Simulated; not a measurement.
# P_H in MgH2 (Pbcn), charge 0

One charge state (0) of a substitutional impurity in MgH2 (Pbcn), run in a cell of 96 host atoms with 1 H taken out and 1 P put in.

Main program and level: unnamed code; plane-wave PAW DFT, PBEsol; relaxation and single points of a defect supercell.

**1. The starting structure**

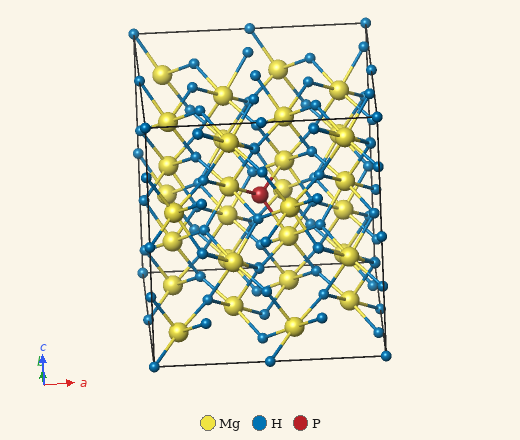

The starting structure, seen slightly off an axis (magnesium yellow, hydrogen blue, phosphorus red). Bonds to atoms that aren't drawn are left out. Some periodic images of atoms are drawn too.

The cell holds 96 atoms: 32 Mg, 63 H and 1 P. Cell: a = 8.952 Å, b = 10.787 Å, c = 9.789 Å, α = 90.0°, β = 90.0°, γ = 90.0°. It derives from MgH2 (space group Pbcn). Nearest the centre at fractional (0.635, 0.447, 0.539): P68 at 0.00 Å, Mg62 at 1.90 Å, Mg49 at 1.94 Å, Mg87 at 1.99 Å, H81 at 2.48 Å, H65 at 2.65 Å, H96 at 2.70 Å, H84 at 2.70 Å.

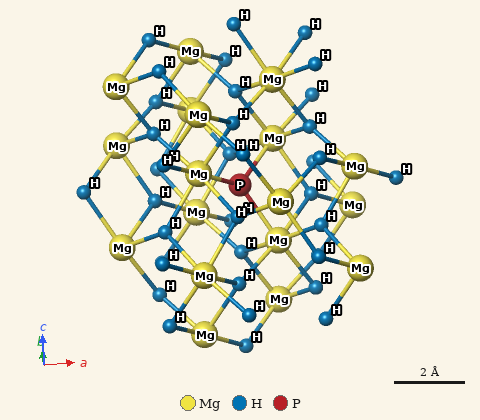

The atoms within 5 Å of the centre.

Known beforehand: the electronic dielectric constant, (4.23, 4.33, 4.34), and the static one, (11.82, 11.40, 11.83), from a response run on this crystal (DFPT, PBEsol) at that run's own cell.

The cell's shortest repeat is 9.0 Å.

The run is spin-polarised, with the moment locked to 2 μB.

**2. Relaxation, PBEsol**

Each atom starts 0.05 Å or so off its site in a random direction. Forces are taken at one point at (¼, ¼, ¼). The moment is locked at 2 μB to get this spin state; other moments, where tried, are runs of their own.

Contents of q0_M2.relax/input.yaml:

```yaml
crystal:
  lattice:
    - [8.95206302, 0.0, 0.0]
    - [0.0, 10.78733776, 0.0]
    - [0.0, 0.0, 9.78929049]
  atoms:
    - { symbol: Mg, position: [0.25, 0.41523406, 0.375] }
    - { symbol: Mg, position: [0.0, 0.33476594, 0.125] }
[... 1 atom line left out ...]
    - { symbol: Mg, position: [0.0, 0.16523406, 0.375] }
    - { symbol: H, position: [0.36499793, 0.4469636, 0.21055013] }
[... 1 atom line left out ...]
    - { symbol: H, position: [0.38500207, 0.3030364, 0.46055013] }
[... 3 atom lines left out ...]
    - { symbol: H, position: [0.38500207, 0.1969636, 0.21055013] }
[... 2 atom lines left out ...]
    - { symbol: Mg, position: [0.0, 0.33476594, 0.625] }
[... 2 atom lines left out ...]
    - { symbol: H, position: [0.36499793, 0.4469636, 0.71055013] }
[... 2 atom lines left out ...]
    - { symbol: H, position: [0.13500207, 0.4469636, 0.53944987] }
[... 2 atom lines left out ...]
    - { symbol: H, position: [0.38500207, 0.1969636, 0.71055013] }
[... 4 atom lines left out ...]
    - { symbol: Mg, position: [0.0, 0.66523406, 0.375] }
[... 2 atom lines left out ...]
    - { symbol: H, position: [0.38500207, 0.8030364, 0.46055013] }
[... 1 atom line left out ...]
    - { symbol: H, position: [0.36499793, 0.5530364, 0.46055013] }
[... 1 atom line left out ...]
    - { symbol: H, position: [0.38500207, 0.6969636, 0.21055013] }
[... 3 atom lines left out ...]
    - { symbol: Mg, position: [0.25, 0.58476594, 0.625] }
[... 7 atom lines left out ...]
    - { symbol: H, position: [0.38500207, 0.6969636, 0.71055013] }
[... 1 atom line left out ...]
    - { symbol: Mg, position: [0.75, 0.41523406, 0.375] }
    - { symbol: Mg, position: [0.5, 0.33476594, 0.125] }
[... 1 atom line left out ...]
    - { symbol: Mg, position: [0.5, 0.16523406, 0.375] }
    - { symbol: H, position: [0.86499793, 0.4469636, 0.21055013] }
    - { symbol: H, position: [0.61499793, 0.3030364, 0.28944987] }
    - { symbol: H, position: [0.88500207, 0.3030364, 0.46055013] }
[... 5 atom lines left out ...]
    - { symbol: Mg, position: [0.75, 0.41523406, 0.875] }
    - { symbol: Mg, position: [0.5, 0.33476594, 0.625] }
    - { symbol: Mg, position: [0.75, 0.08476594, 0.625] }
    - { symbol: Mg, position: [0.5, 0.16523406, 0.875] }
    - { symbol: H, position: [0.86499793, 0.4469636, 0.71055013] }
    - { symbol: H, position: [0.61499793, 0.3030364, 0.78944987] }
[... 1 atom line left out ...]
    - { symbol: P, position: [0.63500207, 0.4469636, 0.53944987] }
[... 1 atom line left out ...]
    - { symbol: H, position: [0.61499793, 0.1969636, 0.53944987] }
    - { symbol: H, position: [0.88500207, 0.1969636, 0.71055013] }
[... 3 atom lines left out ...]
    - { symbol: Mg, position: [0.75, 0.58476594, 0.125] }
    - { symbol: Mg, position: [0.5, 0.66523406, 0.375] }
[... 1 atom line left out ...]
    - { symbol: H, position: [0.61499793, 0.8030364, 0.28944987] }
    - { symbol: H, position: [0.88500207, 0.8030364, 0.46055013] }
[... 1 atom line left out ...]
    - { symbol: H, position: [0.86499793, 0.5530364, 0.46055013] }
[... 1 atom line left out ...]
    - { symbol: H, position: [0.88500207, 0.6969636, 0.21055013] }
    - { symbol: H, position: [0.63500207, 0.5530364, 0.28944987] }
[... 1 atom line left out ...]
    - { symbol: Mg, position: [0.5, 0.83476594, 0.625] }
    - { symbol: Mg, position: [0.75, 0.58476594, 0.625] }
    - { symbol: Mg, position: [0.5, 0.66523406, 0.875] }
[... 1 atom line left out ...]
    - { symbol: H, position: [0.61499793, 0.8030364, 0.78944987] }
[... 2 atom lines left out ...]
    - { symbol: H, position: [0.86499793, 0.5530364, 0.96055013] }
    - { symbol: H, position: [0.61499793, 0.6969636, 0.53944987] }
    - { symbol: H, position: [0.88500207, 0.6969636, 0.71055013] }
    - { symbol: H, position: [0.63500207, 0.5530364, 0.78944987] }
  host:
    repeats: [2, 2, 2]
    atoms:
      - { symbol: Mg, position: [0.5, 0.83046813, 0.75] }
      - { symbol: Mg, position: [0.0, 0.66953187, 0.25] }
      # ... 10 more atoms of the perfect host
basis:
  ecutwfc: 420
  xc_grid: 2
hamiltonian:
  xc: pbesol
kpoints:
  mp_grid: { grid: [1, 1, 1], shift: [0.25, 0.25, 0.25] }
magnetization:
  spin_polarized: true
  initial_magnetization: 2
  spin_locking: { lock_magnetization: hard }
scf:
  occupations: { method: fixed }
  max_iter: 60
output:
  forces: true
  charged_corrections:
    epsilon: [4.23, 4.33, 4.34]
    static_epsilon: [11.82, 11.4, 11.83]
    defect_position: [0.635002, 0.446964, 0.53945]
relax:
  f_tol: 0.02
  max_steps: 80
  random_displacement: { amplitude: 0.05, seed: 7052 }
checkpoint:
  write: "../q0_M2.relax.run"
  compress: false
  write_wavefunctions: true
  write_every: 100000
```

Run with:

```console
$ dft run input.yaml --threads 4 --pin off --max-ram 7536MiB --backend cpu --events-out ev --progress --plain --runs-dir out
```

Numbers of over 12 decimals in the logs are rounded to 6 here.

What it wrote:

```text
[... repeated set-up lines and file paths are left out, and long positions are rounded to six places ...]
Engine: dft, aarch64-unknown-linux-gnu
Pseudopotentials: kind: paw
Pseudopotential: Mg, paw, valence charge 10, recommended cutoff 420 eV (normal), Mg.paw
Pseudopotential: H, paw, valence charge 1, recommended cutoff 420 eV (normal), H.paw
Pseudopotential: P, paw, valence charge 5, recommended cutoff 420 eV (normal), P.paw
Functional definition: PBEsol
  exchange = pbesol_x
  correlation = pbesol_c
Crystal: 96 atoms, lattice volume = 945.341 Å³
Basis set: ecut = 420 eV, 18469 PW (Γ), exchange–correlation on 120×150×144 points (8 copies of the dense FFT grid, shifted against one another)
Bands: 291, of which v1, the nominal top of the filled ones, is band 194 counted from 1 (193 counted from 0)
Symmetry: 1 space group operations
k-points: 1
Non-local potential: Mg, projectors of the file, l = 0: 3, l = 1: 2, l = 2: 1
Non-local potential: H, projectors of the file, l = 0: 2, l = 1: 1
Non-local potential: P, projectors of the file, l = 0: 2, l = 1: 2, l = 2: 2
PAW form: soft (Blöchl's): semilocal exchange-correlation on the pseudo side does not see the compensation charge
PAW frozen core: Mg, regenerated for the run's functional, and the local potential with it (the file was generated under x = pbe(κ = 0.804, μ = 0.219515), c = pbe(β = 0.066725))
PAW frozen core: P, regenerated for the run's functional, and the local potential with it (the file was generated under x = pbe(κ = 0.804, μ = 0.219515), c = pbe(β = 0.066725))
PAW one-centre angular grid: Mg, 110 points (default); XC on 64 Gauss nodes
PAW one-centre angular grid: H, 110 points (default); XC on 64 Gauss nodes
PAW one-centre angular grid: P, 110 points (default); XC on 64 Gauss nodes
Initial density: superposition of atomic densities (chi_scale 0.1, normalization cell, long waves kept (reshape's long-wave potential 0.05 eV rms))
Starting moments: Σ|m| = 2 μB on 96 of 96 sites
Initial wavefunctions: pseudopotential atomic-orbital guess
Functional: x = pbesol(κ = 0.804, μ = 0.123457), c = pbesol(β = 0.046)
SCF iter   1: F=—  HF=-62938.615093 eV  |F-HF|=—  |Δ(HF+E_count)|=         —  Δρ=4.03e-2 (↑4.03e-2 ↓3.89e-2)  dr2=5.26e1  dr2_m=2.58e-1  M=2.000 μB ∫|m|=2.048 μB  β_m=0.30  ethr=3.10e-3  ⟨swp⟩=6.0  Hψ=1616  notcnv=0  defer=184
preconditioner: auto → Resta (q_TF=auto, 2.352 Å⁻¹)  ε∞=2.5  [insulator: Δε(μ)=0.063 eV  Ē_g=11.279 eV  n_scr=208 (ndim 8)  ℏωp=13.9 eV  f_vac=0.000  ε∞_Penn≈2.5]
spin=Collinear: Resta preconditioning applied to the charge; magnetization (m = ρ↑ − ρ↓) channel mixes plain (no charge-response kernel on spin).
SCF iter   2: F=—  HF=-62928.239077 eV  |F-HF|=—  |Δ(HF+E_count)|=    1.04e1  Δρ=2.70e-2 (↑2.70e-2 ↓2.63e-2)  dr2=2.49e1  dr2_m=1.40e-1  M=2.000 μB ∫|m|=2.033 μB  β_m=0.62  ethr=3.10e-3  ⟨swp⟩=2.0  Hψ=625  notcnv=0  defer=188
SCF iter   3: F=—  HF=-62919.275073 eV  |F-HF|=—  |Δ(HF+E_count)|=    8.96e0  Δρ=2.83e-3 (↑2.66e-3 ↓2.83e-3)  dr2=1.61e-1  dr2_m=3.75e-3  M=2.000 μB ∫|m|=2.043 μB  β_m=0.66  ethr=3.10e-3  ⟨swp⟩=3.0  Hψ=539  notcnv=0  defer=189
SCF iter   4: F=—  HF=-62919.298206 eV  |F-HF|=—  |Δ(HF+E_count)|=   2.31e-2  Δρ=1.49e-3 (↑1.05e-3 ↓1.49e-3)  dr2=3.89e-2  dr2_m=2.67e-3  M=2.000 μB ∫|m|=2.049 μB  β_m=0.74  ethr=4.16e-5  ⟨swp⟩=4.0  Hψ=828  notcnv=0  defer=190
SCF iter   5: F=—  HF=-62919.312336 eV  |F-HF|=—  |Δ(HF+E_count)|=   1.41e-2  Δρ=1.28e-3 (↑2.73e-4 ↓1.28e-3)  dr2=2.53e-2  dr2_m=3.05e-3  M=2.000 μB ∫|m|=2.052 μB  β_m=0.60  ethr=1.00e-5  ⟨swp⟩=3.0  Hψ=539  notcnv=0  defer=190
SCF iter   6: F=—  HF=-62919.311203 eV  |F-HF|=—  |Δ(HF+E_count)|=   1.13e-3  Δρ=2.95e-4 (↑1.05e-4 ↓2.95e-4)  dr2=7.68e-4  dr2_m=2.46e-4  M=2.000 μB ∫|m|=2.052 μB  β_m=0.68  ethr=6.51e-6  ⟨swp⟩=2.5  Hψ=476  notcnv=0  defer=190
SCF iter   7: F=—  HF=-62919.311378 eV  |F-HF|=—  |Δ(HF+E_count)|=   1.75e-4  Δρ=1.53e-4 (↑5.46e-5 ↓1.53e-4)  dr2=1.49e-4  dr2_m=8.05e-5  M=2.000 μB ∫|m|=2.053 μB  β_m=0.84  ethr=1.98e-7  ⟨swp⟩=3.0  Hψ=858  notcnv=0  defer=190
SCF iter   8: F=—  HF=-62919.311554 eV  |F-HF|=—  |Δ(HF+E_count)|=   1.76e-4  Δρ=7.15e-5 (↑1.45e-5 ↓7.15e-5)  dr2=6.29e-5  dr2_m=1.24e-5  M=2.000 μB ∫|m|=2.053 μB  β_m=0.92  ethr=3.83e-8  ⟨swp⟩=3.5  Hψ=1012  notcnv=0  defer=190
SCF iter   9: F=—  HF=-62919.311560 eV  |F-HF|=—  |Δ(HF+E_count)|=   6.07e-6  Δρ=2.61e-5 (↑4.16e-6 ↓2.61e-5)  dr2=7.68e-6  dr2_m=1.63e-6  M=2.000 μB ∫|m|=2.054 μB  β_m=0.96  ethr=2.58e-9  ⟨swp⟩=4.0  Hψ=1637  notcnv=0
SCF iter  10: F=—  HF=-62919.311561 eV  |F-HF|=—  |Δ(HF+E_count)|=   8.70e-7  Δρ=9.73e-6 (↑1.76e-6 ↓9.73e-6)  dr2=1.44e-6  dr2_m=2.21e-7  M=2.000 μB ∫|m|=2.054 μB  β_m=0.90  ethr=1.98e-9  ⟨swp⟩=4.5  Hψ=1492  notcnv=0
SCF iter  11: F=—  HF=-62919.311561 eV  |F-HF|=—  |Δ(HF+E_count)|=   2.97e-8  Δρ=6.12e-6 (↑4.77e-7 ↓6.12e-6)  dr2=4.48e-7  dr2_m=8.87e-8  M=2.000 μB ∫|m|=2.054 μB  β_m=0.95  ethr=3.70e-10  ⟨swp⟩=3.5  Hψ=1113  notcnv=0
SCF iter  12: F=-62919.311561 eV  HF=-62919.311561 eV  |F-HF|=5.89e-8  |Δ(HF+E_count)|=   1.32e-8  Δρ=3.36e-6 (↑1.78e-7 ↓3.36e-6)  dr2=1.41e-7  dr2_m=2.59e-8  M=2.000 μB ∫|m|=2.054 μB  ethr=1.15e-10  ⟨swp⟩=2.5  Hψ=1037  notcnv=0
SCF 1 converged in 12 iterations: F = -62919.311561 eV  dr2 = 1.41e-7
  greatest PAW one-centre occupation: 1.001 electrons in one spin orbital (limit 2), on the Mg atom at site 48 (counted from 0), in its partial waves of l = 1
relax step   1: F+E_penalty+E_count = -62919.31156066 eV  Δ(F+E_penalty+E_count) = +0.000e0 eV  max|allowed force component| = 9.401e0 eV/Å  Δτ_max = 0.0000 Å  (12 SCF iters, dr2 threshold 1.00e-5 eV, accepted)
[... the SCF cycles and remarks between the steps are left out from here to the last step ...]
relax step   2: F+E_penalty+E_count = -62923.14911954 eV  Δ(F+E_penalty+E_count) = -3.838e0 eV  max|allowed force component| = 3.181e0 eV/Å  Δτ_max = 0.1952 Å  (7 SCF iters, dr2 threshold 1.00e-4 eV, accepted)
relax step   3: F+E_penalty+E_count = -62924.89015340 eV  Δ(F+E_penalty+E_count) = -1.741e0 eV  max|allowed force component| = 1.280e0 eV/Å  Δτ_max = 0.1946 Å  (6 SCF iters, dr2 threshold 1.00e-4 eV, accepted)
relax step   4: F+E_penalty+E_count = -62925.42211762 eV  Δ(F+E_penalty+E_count) = -5.320e-1 eV  max|allowed force component| = 5.134e-1 eV/Å  Δτ_max = 0.1948 Å  (6 SCF iters, dr2 threshold 1.00e-4 eV, accepted)
relax step   5: F+E_penalty+E_count = -62925.67198832 eV  Δ(F+E_penalty+E_count) = -2.499e-1 eV  max|allowed force component| = 1.654e-1 eV/Å  Δτ_max = 0.1941 Å  (6 SCF iters, dr2 threshold 4.24e-5 eV, accepted)
relax step   6: F+E_penalty+E_count = -62925.72745680 eV  Δ(F+E_penalty+E_count) = -5.547e-2 eV  max|allowed force component| = 1.656e-1 eV/Å  Δτ_max = 0.1473 Å  (6 SCF iters, dr2 threshold 2.84e-6 eV, accepted)
relax step   7: F+E_penalty+E_count = -62925.75690877 eV  Δ(F+E_penalty+E_count) = -2.945e-2 eV  max|allowed force component| = 1.377e-1 eV/Å  Δτ_max = 0.2000 Å  (7 SCF iters, dr2 threshold 2.85e-6 eV, accepted)
relax step   8: F+E_penalty+E_count = -62925.76616383 eV  Δ(F+E_penalty+E_count) = -9.255e-3 eV  max|allowed force component| = 4.946e-2 eV/Å  Δτ_max = 0.0424 Å  (5 SCF iters, dr2 threshold 1.31e-5 eV, accepted)
SCF iter   1: F=—  HF=-62925.768572 eV  |F-HF|=—  |Δ(HF+E_count)|=         —  Δρ=4.00e-4 (↑4.00e-4 ↓3.92e-4)  dr2=4.55e-3  dr2_m=1.75e-4  M=2.000 μB ∫|m|=2.049 μB  β_m=0.30  ethr=1.09e-5  ⟨swp⟩=6.0  Hψ=866  notcnv=0  defer=190
SCF iter   2: F=—  HF=-62925.768141 eV  |F-HF|=—  |Δ(HF+E_count)|=   4.32e-4  Δρ=2.85e-4 (↑2.85e-4 ↓2.83e-4)  dr2=2.28e-3  dr2_m=9.73e-5  M=2.000 μB ∫|m|=2.049 μB  β_m=0.65  ethr=1.17e-6  ⟨swp⟩=1.5  Hψ=600  notcnv=0  defer=190
SCF iter   3: F=—  HF=-62925.767778 eV  |F-HF|=—  |Δ(HF+E_count)|=   3.62e-4  Δρ=2.76e-5 (↑2.37e-5 ↓2.76e-5)  dr2=1.63e-5  dr2_m=2.23e-6  M=2.000 μB ∫|m|=2.049 μB  β_m=0.77  ethr=5.87e-7  ⟨swp⟩=2.0  Hψ=587  notcnv=0  defer=190
SCF iter   4: F=—  HF=-62925.767651 eV  |F-HF|=—  |Δ(HF+E_count)|=   1.27e-4  Δρ=1.05e-5 (↑6.66e-6 ↓1.05e-5)  dr2=1.83e-6  dr2_m=3.27e-7  M=2.000 μB ∫|m|=2.049 μB  β_m=0.87  ethr=4.19e-9  ⟨swp⟩=3.0  Hψ=763  notcnv=0  defer=190
SCF iter   5: F=—  HF=-62925.767652 eV  |F-HF|=—  |Δ(HF+E_count)|=   7.90e-7  Δρ=2.29e-6 (↑1.79e-6 ↓2.29e-6)  dr2=1.20e-7  dr2_m=1.82e-8  M=2.000 μB ∫|m|=2.049 μB  β_m=0.90  ethr=4.72e-10  ⟨swp⟩=2.5  Hψ=626  notcnv=0  defer=190
iter 6 did not close the SCF: its close was put off for a magnetic moment that had not settled (scf_convergence_deferred on its scf_iter line)
SCF iter   6: F=-62925.767652 eV  HF=-62925.767652 eV  |F-HF|=8.33e-9  |Δ(HF+E_count)|=   4.17e-8  Δρ=8.48e-7 (↑5.17e-7 ↓8.48e-7)  dr2=1.89e-8  dr2_m=2.18e-9  M=2.000 μB ∫|m|=2.049 μB  β_m=0.93  ethr=2.58e-11  ⟨swp⟩=4.5  Hψ=1431  notcnv=0
SCF iter   7: F=-62925.767652 eV  HF=-62925.767652 eV  |F-HF|=5.68e-10  |Δ(HF+E_count)|=   1.58e-9  Δρ=2.24e-7 (↑1.49e-7 ↓2.24e-7)  dr2=1.36e-9  dr2_m=1.65e-10  M=2.000 μB ∫|m|=2.049 μB  ethr=4.87e-12  ⟨swp⟩=2.0  Hψ=1191  notcnv=0
SCF 9 converged in 7 iterations: F = -62925.767652 eV  dr2 = 1.36e-9
relax step   9: F+E_penalty+E_count = -62925.76765204 eV  Δ(F+E_penalty+E_count) = -1.488e-3 eV  max|allowed force component| = 1.633e-2 eV/Å  Δτ_max = 0.0172 Å  (7 SCF iters, accepted)
NSCF: frozen V_eff on 1 k-points
the band table was solved once a step of the walk had ended and its energy, with any forces and stress, was formed, with the checks that follow a solve (2702 applications of the Hamiltonian). They found nothing against the state; [...]
SCF converged after 7 iterations
Stability checked in part: among states of this total moment the steps that led to this state did not find it unstable. No probe was made; neither looks for a lower state of another moment (fixed_total_moment; see scf.lower_state_search)
Magnetization: 2.0000 μB (195.0000 up, 193.0000 down)
Absolute magnetization: 2.0490 μB (∫|ρ↑−ρ↓|, with the PAW one-centre terms)
Spin contamination: 0.0047 ħ² per cell (⟨S²⟩ above its minimum at these occupations)
Per-site moments (μB) at R_I (Å): [(0.00252462, 0.779405), (0.000201846, 0.768919), (0.00041945, 0.787052), [... 93 left out ...]
Free energy (F): -62925.767652 eV
Harris-Foulkes:  -62925.767652 eV  (|F-HF|=5.68e-10)
Internal energy: -62925.767652 eV  (E = F + TS)
E sigma→0 (E₀):  -62925.767652 eV
Fermi energy:    4.020319 (↑ 4.020319, ↓ 3.407657) eV
--- Per-component energies (eV) ---
  E_band       = -11797.572084
  E_kinetic    = 3374.518174
  E_local      = -54416.213472  (includes V_loc(G=0)·N_el)
  E_nonlocal   = 3188.686577
  E_hartree    = 19470.062080
  E_xc         = -1551.029539
  E_vxc        = -1997.442032  (∫ρ·V_xc dr)
  E_paw        = -9575.428030  (= ΣΔE_a)
  E_vpaw       = -887.167954  (= ΣTr[D̂ρ^β])
  E_aug_tail   = -0.077414  (compensation charges beyond the density's cutoff)
  E_ewald      = -23418.215716
  E_core_change = 1.929689  (= ΣΔE_core)
  E_smearing   = -0.000000  (= −TS)
  E_closure    = 0.000000  (closes the sum)
  Σ components = -62925.767652   (vs F -62925.767652, Δ=0.00e0)
--- Forces (eV/Å), atoms counted from 1 ---
  atom   1  Mg     0.00091467    -0.00527333     0.00455617
  atom   2  Mg     0.00191827     0.00199555     0.00422887
  [... 46 atoms left out ...]
  atom  49  Mg     0.00566272     0.00456272    -0.00546317
  [... 12 atoms left out ...]
  atom  62  Mg    -0.01632896     0.00290237    -0.00507400
  [... 2 atoms left out ...]
  atom  65  H     -0.00721265    -0.00221147     0.00331960
  [... 2 atoms left out ...]
  atom  68  P     -0.00120473    -0.00888951    -0.00405851
  [... 1 atom left out ...]
  atom  70  H      0.00610066    -0.00142351     0.00058941
  [... 10 atoms left out ...]
  atom  81  H     -0.00189362     0.00061760    -0.00000789
  [... 2 atoms left out ...]
  atom  84  H      0.00132916     0.00044081    -0.00323648
  [... 2 atoms left out ...]
  atom  87  Mg    -0.00927824    -0.00363013    -0.01136203
  [... 6 atoms left out ...]
  atom  94  H     -0.00271019     0.01426065    -0.00109756
  [... 1 atom left out ...]
  atom  96  H     -0.00195904     0.00199395     0.00472319
  max |Σ_I F_I| component: 8.19e-6 eV/Å
--- Band table (eV) ---
  k-point 0 ↑: bands = ["-70.9900", "-70.9513", "-70.9448", "-70.9439", [... 283 left out ...] "13.3741", "13.4210", "13.5385", "13.6009"]
  k-point 0 ↓: bands = ["-70.9874", "-70.9452", "-70.9444", "-70.9428", [... 283 left out ...] "13.4242", "13.4656", "13.5857", "13.6514"]
--- Relaxed structure (9 steps of the walk, 9 accepted, 0 SCFs on fresh bases) ---
  F+E_penalty+E_count = -62925.76765204 eV   max|allowed force component| = 1.633e-2 eV/Å
  atoms:
    - { symbol: Mg, position: [0.250108, 0.407936, 0.375273] }
    - { symbol: Mg, position: [-0.000349, 0.331741, 0.122023] }
    [... 46 atoms left out ...]
    - { symbol: Mg, position: [0.763503, 0.425251, 0.359179] }
    [... 12 atoms left out ...]
    - { symbol: Mg, position: [0.463256, 0.307343, 0.645234] }
    [... 2 atoms left out ...]
    - { symbol: H, position: [0.861226, 0.449313, 0.701841] }
    [... 2 atoms left out ...]
    - { symbol: P, position: [0.544013, 0.482240, 0.514178] }
    [... 1 atom left out ...]
    - { symbol: H, position: [0.602181, 0.195117, 0.546807] }
    [... 10 atoms left out ...]
    - { symbol: H, position: [0.872269, 0.558007, 0.456747] }
    [... 2 atoms left out ...]
    - { symbol: H, position: [0.648088, 0.562028, 0.263390] }
    [... 2 atoms left out ...]
    - { symbol: Mg, position: [0.763292, 0.601177, 0.623065] }
    [... 6 atoms left out ...]
    - { symbol: H, position: [0.643394, 0.727200, 0.533148] }
    [... 1 atom left out ...]
    - { symbol: H, position: [0.639139, 0.556943, 0.783342] }
```

The job ended after 3.7 min (4 threads of Arm Neoverse V1, shared host; peak memory 2.9 GiB; 14 min of CPU time).

[end of part 1 of 3]

[Logs are printed without paths, hosts, clocks, repeated set-up lines and the standing remarks that a program may print on its own settings, such as how far it seeks lower states.]

[Hosts, paths, dates, database ids (printed as entryN), source tags and the programs' standing remarks are cut or masked in the printed files.]

[A defect's name tells the site on which it was built; relaxed atoms can leave that site.]

[For some hosts the program warned that the k-mesh of the response run may be too coarse for force constants and the static dielectric constant; such warnings are not shown here.]
